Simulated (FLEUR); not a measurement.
**A series of single points on Ru**

System: Ru (P6₃/mmc, 2 atoms in the cell).
Method: Kohn-Sham DFT of a periodic cell, PBE, all-electron, no spin polarisation (FLEUR MaX-R8.1 (later development tree)).

The 5 runs differ only in the geometry, by an even scaling of the cell at fixed fractional positions. The structure derives from an entry of the Crystallography Open Database.

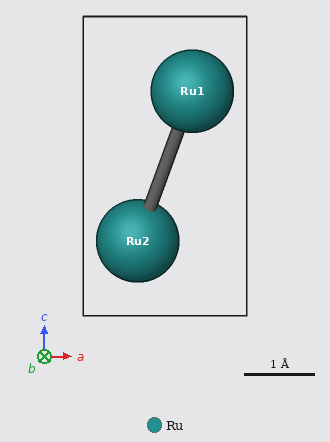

Figure 1. The structure of run 3 (ball-and-stick view of the cell of the calculation, along the b axis; atoms are numbered from 1 in the order of the input).

**Input of run 3**
```
<?xml version="1.0" encoding="UTF-8" standalone="no"?>
<fleurInput fleurInputVersion="0.39">
   <comment>
      Ru                                                                                                  
   </comment>
   <calculationSetup>
      <cutoffs Kmax="5.0" Gmax="25.0" GmaxXC="25.0" numbands="0"/>
      <scfLoop itmax="60" minDistance="0.00001" maxIterBroyd="15" imix="Anderson" alpha="0.05" precondParam="0.0" spinf="2.0" sdNocoIR="T"/>
      <coreElectrons ctail="T" frcor="F" kcrel="0" coretail_lmax="0"/>
      <xcFunctional name="pbe" relativisticCorrections="F"/>
      <magnetism jspins="1"/>
      <soc l_soc="F" theta="0.0" phi="0.0" spav="F"/>
      <expertModes spex="0" secvar="F"/>
      <geometryOptimization l_f="F" forcealpha="1.0" forcemix="BFGS" epsdisp="0.00001" epsforce="0.00001"/>
      <ldaU l_linMix="F" mixParam="0.05" spinf="1.0"/>
   </calculationSetup>
   <cell>
      <bzIntegration valenceElectrons="32.0" mode="hist" fermiSmearingEnergy="0.00183747">
         <kPointListSelection listName="default-1"/>
         <!-- k-points included here -->
         <xi:include xmlns:xi="http://www.w3.org/2001/XInclude" href="kpts.xml"> </xi:include>
      </bzIntegration>
      <!-- symmetry operations included here -->
      <xi:include xmlns:xi="http://www.w3.org/2001/XInclude" href="sym.xml"> </xi:include>
      <bulkLattice scale="1.0000000000">
         <bravaisMatrix>
            <row-1>    5.1132209479426800     0.0000000000000000     0.0000000000000000</row-1>
            <row-2>   -2.5566104739713400     4.4281792361568231     0.0000000000000000</row-2>
            <row-3>    0.0000000000000000     0.0000000000000000     8.0916182929247409</row-3>
         </bravaisMatrix>
      </bulkLattice>
   </cell>
   <atomSpecies>
      <species name="Ruthenium (Ru)" element="Ru" atomicNumber="44">
         <mtSphere radius="2.25" gridPoints="767" logIncrement="0.017"/>
         <atomicCutoffs lmax="12" lnonsphr="8"/>
         <electronConfig flipSpins="F">
            <coreConfig>(1s1/2) (2s1/2) (2p1/2) (2p3/2) (3s1/2) (3p1/2) (3p3/2) (3d3/2) (3d5/2)</coreConfig>
            <valenceConfig>(4s1/2) (4p1/2) (4p3/2) (5s1/2) (4d3/2) (4d5/2)</valenceConfig>
            <stateOccupation state="(5s1/2)" spinUp="0.500000" spinDown="0.500000"/>
            <stateOccupation state="(4d3/2)" spinUp="1.400000" spinDown="1.400000"/>
            <stateOccupation state="(4d5/2)" spinUp="2.100000" spinDown="2.100000"/>
         </electronConfig>
         <energyParameters s="5" p="5" d="4" f="4"/>
         <lo type="SCLO" l="0" n="4" eDeriv="0"/>
         <lo type="SCLO" l="1" n="4" eDeriv="0"/>
         <lo type="SCLO" l="1" n="4" eDeriv="1"/>
         <lo type="SCLO" l="2" n="4" eDeriv="2"/>
         <lo type="SCLO" l="3" n="4" eDeriv="2"/>
      </species>
   </atomSpecies>
   <atomGroups>
      <atomGroup species="Ruthenium (Ru)">
         <relPos label="                   1">-1.000/3.000 1.000/3.000 -1.000/4.000</relPos>
         <relPos label="                   2">1.000/3.000 -1.000/3.000 1.000/4.000</relPos>
         <force calculate="T" relaxXYZ="TTT"/>
      </atomGroup>
   </atomGroups>
   <output dos="F" band="F" slice="F">
      <checks vchk="F" cdinf="F"/>
      <bandDOS minEnergy="-.5*Htr" maxEnergy="0.5*Htr" sigma="0.015" storeEVData="T"/>
      <vacuumDOS vacdos="F" integ="F" star="F" nstars="0" locx1="0.0" locy1="0.0" locx2="0.0" locy2="0.0" nstm="0" tworkf="0.0"/>
      <unfoldingBand unfoldBand="F" supercellX="1" supercellY="1" supercellZ="1"/>
      <plotting iplot="0" polar="F">
         <plot TwoD="T" vec1="  1.0  0.0  0.0" vec2="  0.0  1.0  0.0" vec3="  0.0  0.0  1.0" zero="  0.0  0.0  0.0" file="plot"/>
      </plotting>
      <chargeDensitySlicing numkpt="0" minEigenval="0.0" maxEigenval="0.0" nnne="0" pallst="F"/>
      <specialOutput eonly="F"/>
      <moessbauerParams electricFieldGradient="T" isomerShift="T" coreHyperfine="T" valenceHyperfine="T"/>
      <magneticCircularDichroism mcd="F" energyLo="-10.0" energyUp="0.0"/>
   </output>
  <!-- We include the file relax.xml here to enable relaxations (see documentation) -->
  <xi:include xmlns:xi="http://www.w3.org/2001/XInclude" href="relax.xml"> <xi:fallback/> </xi:include>
</fleurInput>
```

Command:
```bash
inpgen -f crystal.txt -profile precise; fleur_MPI
```

Lattice vectors (Å) and fractional positions of run 3:
```
   2.705800    0.000000    0.000000
  -1.352900    2.343292    0.000000
   0.000000    0.000000    4.281900
Ru  0.666667  0.333333  0.750000
Ru  0.333333  0.666667  0.250000
```

Run 2 has the same physical settings and fractional positions; its lattice vectors (Å) are:
```
   2.669231    0.000000    0.000000
  -1.334615    2.311622    0.000000
   0.000000    0.000000    4.224029
```

**Results, with one run withheld**

```csv
run,volume per atom (Å³),"free energy per atom, from the lowest run given (meV)"
1,12.760,80.49
2,13.032,?
3,13.575,0.00
4,14.118,5.51
5,14.389,22.30
```

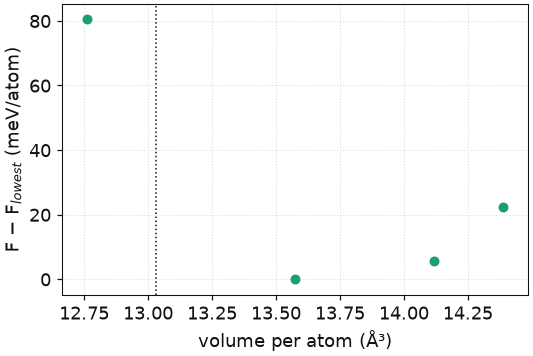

Figure 2. Free energy per atom of the runs given; the dotted line marks run 2.

Estimate the energy of run 2 from the others.

A quadratic polynomial in V^(−2/3) (the Birch–Murnaghan form), fitted to the 4 runs given, misses them by at most 0.15 meV per atom. With x = V^(−2/3) − 0.17477 Å⁻², it reads F = −2.2547 + 1474.1 x + 1.0067e+06 x² (meV per atom). At run 2 it gives 40.24 meV per atom, and the run itself gives 39.93. The fit has its minimum at 13.773 Å³ per atom, where V d²F/dV² gives 315 GPa. Cell shape and fractional positions are held, so this is the stiffness under even scaling; the relaxed bulk modulus wasn't computed.

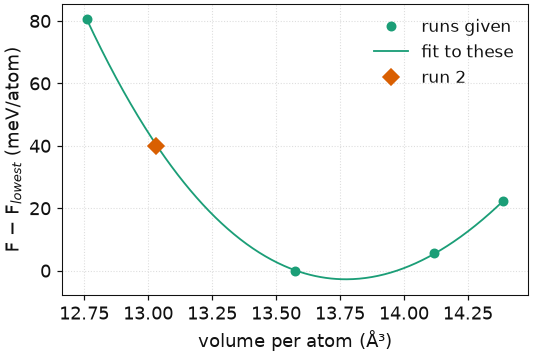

Figure 3. The fit and the withheld run.

**Output (run 2)**
```
Welcome to FLEUR        (www.flapw.de)
      MaX-Release 8.1          (www.max-centre.eu)

 ========== k-point set info ==========
 Selected k-point list: default-1
 k-point list type: mesh
 11 x 11 x 6
 Number of k points: 64

 ------------Calculation Setup---------------------------
 Number of MPI-tasks      :            1
 Number of PE/node        :            1
 Number of OMP-threads    :            1
 Most efficient MPI parallelization for:
           1           2           4           8          16          32          64
 Additional eigenvalue parallelization possible
 Number of basis functions:          450
 Approximate size of matrices (H+S) per k-point:         0.003 GB
 --------------------------------------------------------

 Iteration:     1   Distance:      19.38265917 me/bohr^3

 Iteration:     2   Distance:      17.29170462 me/bohr^3

 Iteration:     3   Distance:       5.75625677 me/bohr^3

 Iteration:     4   Distance:       3.30123263 me/bohr^3

 Iteration:     5   Distance:       1.20172675 me/bohr^3

 Iteration:     6   Distance:       1.17724342 me/bohr^3

 Iteration:     7   Distance:       0.11250131 me/bohr^3

 Iteration:     8   Distance:       0.02397296 me/bohr^3

 Iteration:     9   Distance:       0.01865249 me/bohr^3

 Iteration:    10   Distance:       0.00173123 me/bohr^3

 Iteration:    11   Distance:       0.00144983 me/bohr^3

 Iteration:    12   Distance:       0.00046586 me/bohr^3

 Iteration:    13   Distance:       0.00002487 me/bohr^3

 Iteration:    14   Distance:       0.00002088 me/bohr^3

 Iteration:    15   Distance:       0.00000160 me/bohr^3

 ********************************************************************
 Run finished successfully
 Stop message:
   all done
 ********************************************************************
```

Run times: 5 timed runs behind this (PBE equation of state; inputs of 2 atoms) took 70 to 84 s of wall time each (median 75 s), on one thread of Arm Neoverse V1. The hosts were shared, so the times are rough.
